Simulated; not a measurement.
# V_O(2) in B₂O₃ by LDA and PBEsol

An O vacancy (V_O(2)) in B₂O₃ (Cmc2₁), in a supercell of 80 atoms, run with LDA and with PBEsol, both on PBEsol geometries. Chemical potentials are those of the pure elements in each functional. For O this is the O-rich limit, where the defect costs the most; other conditions shift all charge states alike. Each panel has its own valence edge at zero. The table lists the levels that lie inside the gap in both.

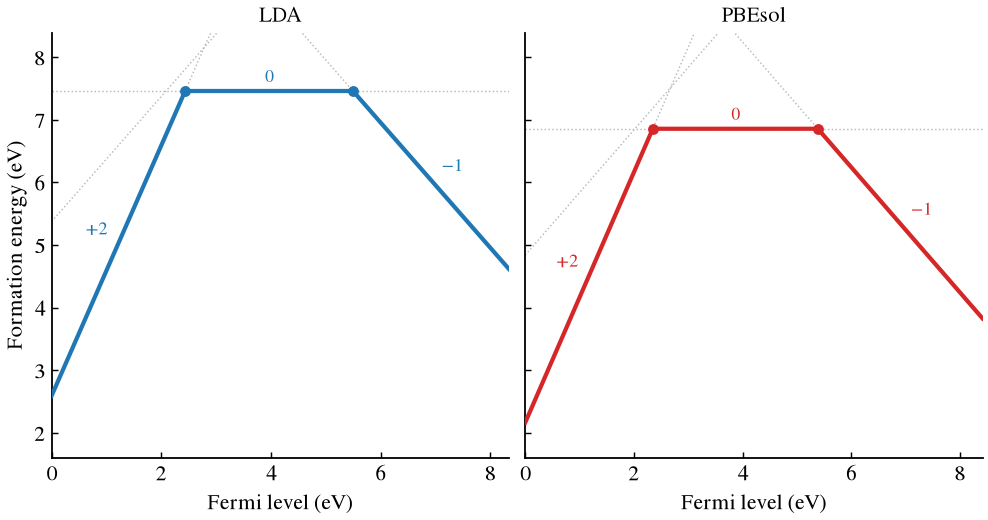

| level above the valence edge (eV) | LDA | PBEsol |
| --- | --- | --- |
| ε(+2/0) | 2.43 | 2.35 |
| ε(0/−1) | 5.49 | 5.38 |
| gap | 8.34 | 8.41 |

The gap opens from 8.34 eV in LDA to 8.41 eV in PBEsol. Through the gap the lowest state goes +2 → 0 → −1 in both. Of the levels inside both gaps, counted from each one's valence edge, ε(0/−1) moves the most, down by 0.11 eV. Under these conditions the neutral defect costs 7.46 eV in LDA and 6.86 eV in PBEsol. Charge states from +2 to −1 were run. Dotted lines continue the other charge states.

Values given without a source come from calculations.

Wall times in the study that this comes from, which may hold more runs than are used here, all on 2 threads of Arm Neoverse V2, shared host:

| run | level | formula | atoms | charge | k-mesh | cutoff | runs | wall time |
| --- | --- | --- | --- | --- | --- | --- | --- | --- |
| cell relaxation | PBEsol | B2O3 | 10 | 0 | 7×7×7 | 420 eV | 1 | 34 s |
| DFPT phonons | PBEsol | B2O3 | 10 | 0 | 6×6×6 | 420 eV | 1 | 3.1 min |
| relaxation of atoms | PBEsol, spin-polarised | B32O47 | 79 | -1 to +1 | 1×1×1 | 420 eV | 2 | 2.8 to 4.8 min each |
| relaxation of atoms | PBEsol | B32O47 | 79 | 0 to +2 | 1×1×1 | 420 eV | 2 | 86 to 97 s each |
| relaxation of atoms | PBEsol | B2O3 | 10 | 0 | 2×2×2 | 420 eV | 1 | 2.1 s |
| SCF and fields at the nuclei, from a saved state | PBEsol, spin-polarised | B32O47 | 79 | -1 to +1 | 1×1×1 | 420 eV | 2 | 34 to 36 s each |
| SCF, from a saved state | PBEsol | B32O47 | 79 | 0 to +2 | 1×1×1 | 420 eV | 2 | 13 s each |
| SCF and bands | PBEsol | B2O3 | 10 | 0 | 2×2×2 | 420 eV | 1 | 27 s |
| place-levels (post-processing) | PBEsol | B32O47 | 79 | 0 | – | – | 1 | 0.23 s |
| SCF | LDA, spin-polarised | B32O47 | 79 | -1 to +1 | 1×1×1 | 420 eV | 2 | 41 to 42 s each |
| SCF | LDA | B32O47 | 79 | 0 to +2 | 1×1×1 | 420 eV | 2 | 17 s each |
| SCF and bands | LDA | B2O3 | 10 | 0 | 2×2×2 | 420 eV | 1 | 26 s |
| place-levels (post-processing) | LDA | B32O47 | 79 | 0 | – | – | 1 | 0.22 s |

Each time is that of one step. Some steps read the files of earlier runs, which need not all be listed here.
